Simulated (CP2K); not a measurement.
**C2H4F2 (1,1-difluoroethane): PBE0/6-311+G(d,p)**

What is the energy change on altering one bond length of C2H4F2 (1,1-difluoroethane) at PBE0/6-311+G**? 

The calculation is run with CP2K 2026.2.

**What was measured.**

NIST CCCBDB quotes, for the gas: dipole moment 2.27 D.

The results are compared with them further down.

### Step 1. The molecule

C2H4F2: 8 atoms, total charge 0, spin state singlet. As SMILES, `CC(F)F`. The shape is that of a PBE0-D4/def2-TZVP optimisation.

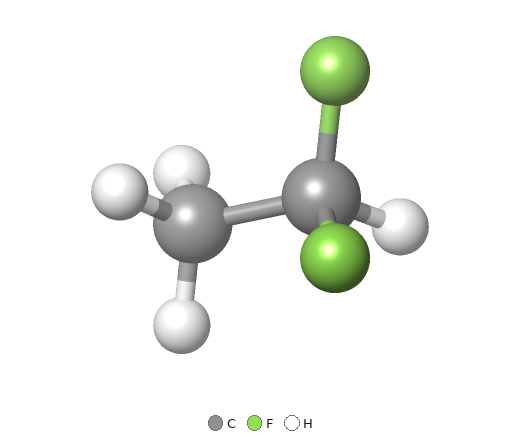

Viewed from a chosen angle; carbon grey, fluorine green, hydrogen white.

### Step 2. A single-point energy at PBE0/6-311+G(d,p)

calc.inp

```
&GLOBAL
   PROJECT_NAME calc
   RUN_TYPE ENERGY
   PRINT_LEVEL MEDIUM
&END GLOBAL
&FORCE_EVAL
   METHOD QS
   &DFT
      BASIS_SET_FILE_NAME ./6_311pgss.basis
      POTENTIAL_FILE_NAME POTENTIAL
      ! Quickstep
      &QS
         METHOD GAPW
         EPS_DEFAULT 1.0E-10
      &END QS
      &MGRID
         CUTOFF 280
         REL_CUTOFF 50
         NGRIDS 4
      &END MGRID
      &POISSON
         PERIODIC NONE
         POISSON_SOLVER MULTIPOLE
      &END POISSON
      ! self-consistent field
      &SCF
         SCF_GUESS ATOMIC
         EPS_SCF 1.0E-06
         MAX_SCF 50
         &OT
            MINIMIZER DIIS
            PRECONDITIONER FULL_ALL
         &END OT
         &OUTER_SCF
            EPS_SCF 1.0E-06
            MAX_SCF 8
         &END OUTER_SCF
      &END SCF
      &XC
         &XC_FUNCTIONAL
            &HYB_GGA_XC_PBEH
            &END HYB_GGA_XC_PBEH
         &END XC_FUNCTIONAL
         ! exact exchange
         &HF
            FRACTION 0.25
            &SCREENING
               EPS_SCHWARZ 1.0E-10
            &END SCREENING
            &MEMORY
               MAX_MEMORY 1050
            &END MEMORY
         &END HF
      &END XC
      ! extra output
      &PRINT
         &MOMENTS
            PERIODIC F
            REFERENCE COM
            MAX_MOMENT 1
         &END MOMENTS
         &MO_CUBES
            NLUMO 5
            NHOMO -1
            WRITE_CUBE F
         &END MO_CUBES
         &LOWDIN ON
         &END LOWDIN
         &HIRSHFELD OFF
         &END HIRSHFELD
      &END PRINT
   &END DFT
   &SUBSYS
      ! vacuum box
      &CELL
         ABC 10.6 11 10.9
         PERIODIC NONE
      &END CELL
      &COORD
         C      5.315650     6.304000     5.588350
         C      5.260350     4.808200     5.556850
         F      6.237850     4.283000     6.344150
         F      5.480550     4.354300     4.293150
         H      6.293750     6.638300     5.239650
         H      5.155150     6.659200     6.606850
         H      4.541350     6.717000     4.941050
         H      4.306250     4.390000     5.894550
      &END COORD
      &KIND C
         BASIS_SET 6-311pGss
         POTENTIAL ALL
         LEBEDEV_GRID 194
         RADIAL_GRID 100
      &END KIND
      &KIND F
         BASIS_SET 6-311pGss
         POTENTIAL ALL
         LEBEDEV_GRID 194
         RADIAL_GRID 100
      &END KIND
      &KIND H
         BASIS_SET 6-311pGss
         POTENTIAL ALL
         LEBEDEV_GRID 194
         RADIAL_GRID 100
      &END KIND
   &END SUBSYS
&END FORCE_EVAL
```

Started as:

```console
$ OMP_NUM_THREADS=1 cp2k.psmp calc.inp > calc.out
```

Output:

```text
CP2K| version string:                                       CP2K version 2026.2
[...]
 GLOBAL| Method name                                                        CP2K
[...]
 GLOBAL| Run type                                                         ENERGY
[...]
 DFT| Spin restricted Kohn-Sham (RKS) calculation                            RKS
 DFT| Multiplicity                                                             1
[...]
 DFT| Charge                                                                   0
[...]
 FUNCTIONAL| HYB_GGA_XC_PBEH:
[...]
 QS| Method:                                                                GAPW
[...]
 QS| Density cutoff [a.u.]:                                                140.0
[...]
 QS| Relative density cutoff [a.u.]:                                        25.0
[...]
                             - Atoms:                                          8
[...]
                             - Spherical basis functions:                    112
[...]
 Number of electrons:                                                         34
[...]
     1 OT DIIS     0.15E+00    6.5     0.29111306      -261.7265843567 -2.62E+02
[...]
    42 OT DIIS     0.15E+00    2.4     0.00000082      -278.1103207794 -9.87E-10
  *** SCF run converged in    42 steps ***
[...]
  Overlap energy of the core charge distribution:               0.00000350131780
  Self energy of the core charge distribution:               -272.99416844317636
  Core Hamiltonian energy:                                    -21.84387353207890
  Hartree energy:                                              73.41751431813158
  Exchange-correlation energy:                                -10.79520943061013
  Hartree-Fock Exchange energy:                                -7.97831718843448
[...]
                     Mulliken Population Analysis
 #  Atom  Element  Kind  Atomic population                           Net charge
       1     C        1          6.464417                             -0.464417
       2     C        1          5.983985                              0.016015
       3     F        2          9.136997                             -0.136997
       4     F        2          9.137016                             -0.137016
       5     H        3          0.811110                              0.188890
       6     H        3          0.818776                              0.181224
       7     H        3          0.818795                              0.181205
       8     H        3          0.828904                              0.171096
 # Total charge                             34.000000                 -0.000000
[...]
  Dipole moment [Debye]
    X= -0.1543375E+01 Y=  0.1738495E+01 Z=  0.6303881E+00  Total=      2.4086843
[...]
 WARNING : did not converge in ot_eigensolver
 number of iterations          299  exceeded maximum
 current gradient / target gradient   3.6872843172390714E-004  /    1.0000000000000001E-005
[...]
 HOMO - LUMO gap [eV] :   10.183319
 ENERGY| Total FORCE_EVAL ( QS ) energy [hartree]           -278.110320779432357
[...]
```

Wall time 1.9 min (1 thread of Intel Xeon Platinum 8488C (Sapphire Rapids), shared host); peak memory 0.85 GiB.

### Step 3. The distorted shape

gas.inp

```
&GLOBAL
 PROJECT_NAME gas
 RUN_TYPE ENERGY
 PRINT_LEVEL MEDIUM
&END
&FORCE_EVAL
 METHOD QUICKSTEP
 &DFT
  BASIS_SET_FILE_NAME ./6_311pgss.basis
  POTENTIAL_FILE_NAME POTENTIAL
  &QS
   METHOD GAPW
   EPS_DEFAULT 1.0E-10
  &END
  # plane-wave cutoff in Ry
  &MGRID
   CUTOFF 280
   REL_CUTOFF 50
   NGRIDS 4
  &END
  &POISSON
   PERIODIC NONE
   POISSON_SOLVER MULTIPOLE
  &END
  &SCF
   SCF_GUESS ATOMIC
   EPS_SCF 1.0E-07
   MAX_SCF 150
   ADDED_MOS 5
   &DIAGONALIZATION
    ALGORITHM STANDARD
   &END
   &MIXING
    METHOD DIRECT_P_MIXING
    ALPHA 0.4
   &END
  &END
  &XC
   &XC_FUNCTIONAL
    &HYB_GGA_XC_PBEH
    &END
   &END
   &HF
    FRACTION 0.25
    &SCREENING
     EPS_SCHWARZ 1.0E-10
    &END
    &MEMORY
     MAX_MEMORY 1050
    &END
   &END
  &END
  &PRINT
   &MOMENTS
    PERIODIC F
    REFERENCE COM
    MAX_MOMENT 1
   &END
   &MO ON
    ENERGIES T
    OCCUPATION_NUMBERS T
    NDIGITS 6
    &EACH
     QS_SCF 0
    &END
    ADD_LAST NUMERIC
   &END
   &LOWDIN ON
   &END
   &HIRSHFELD OFF
   &END
  &END
 &END
 # structure
 &SUBSYS
  &CELL
   ABC 11.1 11.1 10.9
   PERIODIC NONE
  &END
  &COORD
   C      5.804154     6.405041     5.588350
   C      5.748854     4.909241     5.556850
   F      6.726354     4.384041     6.344150
   F      5.969054     4.455341     4.293150
   H      6.782254     6.739341     5.239650
   H      5.643654     6.760241     6.606850
   H      5.029854     6.818041     4.941050
   H      4.317746     4.281959     6.063386
  &END
  &KIND C
   BASIS_SET 6-311pGss
   POTENTIAL ALL
   LEBEDEV_GRID 194
   RADIAL_GRID 100
  &END
  &KIND F
   BASIS_SET 6-311pGss
   POTENTIAL ALL
   LEBEDEV_GRID 194
   RADIAL_GRID 100
  &END
  &KIND H
   BASIS_SET 6-311pGss
   POTENTIAL ALL
   LEBEDEV_GRID 194
   RADIAL_GRID 100
  &END
 &END
&END
```

Started as:

```console
$ OMP_NUM_THREADS=1 cp2k.psmp gas.inp > gas.out
```

Output, shortened:

```text
CP2K| version string:                                       CP2K version 2026.2
[...]
 GLOBAL| Method name                                                        CP2K
[...]
 GLOBAL| Run type                                                         ENERGY
[...]
 DFT| Spin restricted Kohn-Sham (RKS) calculation                            RKS
 DFT| Multiplicity                                                             1
[...]
 DFT| Charge                                                                   0
[...]
 FUNCTIONAL| HYB_GGA_XC_PBEH:
[...]
 QS| Method:                                                                GAPW
[...]
 QS| Density cutoff [a.u.]:                                                140.0
[...]
 QS| Relative density cutoff [a.u.]:                                        25.0
[...]
                             - Atoms:                                          8
[...]
                             - Spherical basis functions:                    112
[...]
 Number of electrons:                                                         34
[...]
     1 P_Mix/Diag. 0.40E+00    6.2     0.35313661      -278.5483661341 -2.79E+02
[...]
    14 DIIS/Diag.  0.19E-06    2.5     0.00000006      -278.0364256632  0.00E+00
  *** SCF run converged in    14 steps ***
[...]
  Overlap energy of the core charge distribution:               0.00000273224927
  Self energy of the core charge distribution:               -272.99416844317636
  Core Hamiltonian energy:                                    -22.22570329510805
  Hartree energy:                                              73.77729777802840
  Exchange-correlation energy:                                -10.69171968245976
  Hartree-Fock Exchange energy:                                -7.93436858072473
[...]
                     Mulliken Population Analysis
 #  Atom  Element  Kind  Atomic population                           Net charge
       1     C        1          6.454903                             -0.454903
       2     C        1          6.061879                             -0.061879
       3     F        2          9.074554                             -0.074554
       4     F        2          9.074604                             -0.074604
[...]
  Dipole moment [Debye]
    X= -0.8912949E+00 Y=  0.1997701E+01 Z=  0.3992126E+00  Total=      2.2236425
 ENERGY| Total FORCE_EVAL ( QS ) energy [hartree]           -278.036425663217358
[...]
```

It took 42 s on 1 thread of Intel Xeon Platinum 8488C (Sapphire Rapids), shared host; peak memory 0.92 GiB.

### Step 4. Outcome

Level: PBE0/6-311+G**.

```
                                                         quantity          value
                                        first shape: total energy  -278.11032 Eh
                                       first shape: dipole moment         2.41 D
                                         first shape: HOMO energy       -9.76 eV
                                         first shape: LUMO energy        0.42 eV
                                       first shape: HOMO–LUMO gap       10.18 eV
                                    distorted shape: total energy  -278.03643 Eh
                                   distorted shape: dipole moment         2.22 D
                                     distorted shape: HOMO energy       -8.76 eV
                                     distorted shape: LUMO energy       -0.81 eV
                                   distorted shape: HOMO–LUMO gap        7.95 eV
energy change with the C2–H8 bond stretched from 1.095 to 1.643 Å       2.011 eV
```

In words: With the C2–H8 bond stretched from 1.095 to 1.643 Å the energy rises by 2.01 eV (194 kJ/mol). The first shape isn't relaxed at this level, so the change isn't measured from a minimum. Experiment gives 2.27 D for the dipole moment (NIST CCCBDB), so the computed value is 0.14 D (6 %) too high.
